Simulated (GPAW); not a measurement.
PbIF, treated twice.

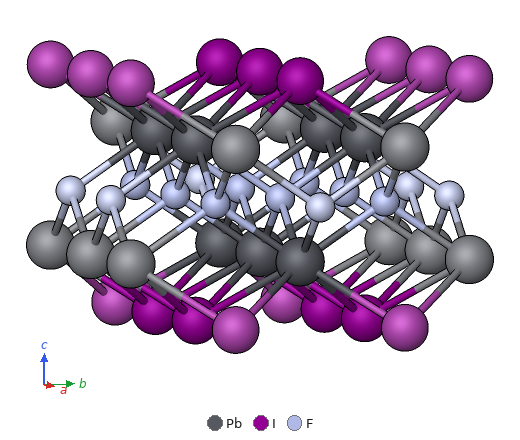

The structure (lead dark grey, iodine purple, fluorine light blue). 2×1×1 cells are drawn. Some periodic images of atoms are drawn too.

The cell holds 6 atoms: 2 Pb, 2 I and 2 F. Its edges and angles: a = 4.237 Å, b = 4.237 Å, c = 16.900 Å, α = 90.0°, β = 90.0°, γ = 90.0°. It derives from PbIF. Vacuum lies along c.

```xyz
6
Lattice="4.2374 0.0000 0.0000 0.0000 4.2374 0.0000 0.0000 0.0000 16.9000" Properties=species:S:1:pos:R:3
Pb    2.1187    0.0000    9.8925
Pb    0.0000    2.1187    7.0075
I     2.1187    0.0000    5.4841
I     0.0000    2.1187   11.4159
F     0.0000    0.0000    8.4500
F     2.1187    2.1187    8.4500
```

 Spin-orbit coupling is left out unless a run names it.

The first (GPAW, one-shot HSE06 on LDA, PAW, 8×8×1 mesh, static) moved the gap on the mesh from 2.15 eV to 3.13 eV.

What gap does the second give (GPAW, G0W0 on LDA, PAW, 8×8×1 mesh, 229 bands, screening to 48 eV, full frequency, Hilbert transform)?

3.71 eV, that is +0.57 eV from the first. The hybrid holds a fixed share of exchange, while G0W0 computes the screening of this system.

These stock PAW sets were not made for GW; the filled d or f shell of I lies in the frozen core, which bears on start and correction.

In the G0W0 run levels were corrected at 2 k points alone, so a gap called «on the mesh» is the least over those, and an edge elsewhere would be missed.

Wall times in the study that this comes from, which may hold more runs than are used here (GPAW, PbIF, 6 atoms, k-mesh 8×8×1, cutoff 600 eV), all on 8 MPI ranks of Arm Neoverse V2, shared host:

| run | level | bands | screening cutoff | frequencies | wall time |
| --- | --- | --- | --- | --- | --- |
| SCF | LDA | – | – | – | 19 s |
| states at fixed density | LDA | 503 | – | – | 13 min |
| G0W0 | LDA | 229 | 48 eV | full frequency | 8.8 min |
| hybrid levels | HSE06 on LDA | – | – | – | 6.8 s |

Each time is that of one step. Some steps read the files of earlier runs, which need not all be listed here.

[Paths, hosts, dates, memory and timing lines, banners, echoed tables and standing remarks are left out of the program output.]

[Logs are printed without paths, hosts, clocks, repeated set-up lines and the standing remarks that a program may print on its own settings, such as how far it seeks lower states.]

[Runs of the session that timed out or met a known fault of the program may be left out.]

[Hosts, paths, dates, database ids (printed as entryN), source tags and the programs' standing remarks are cut or masked in the printed files.]
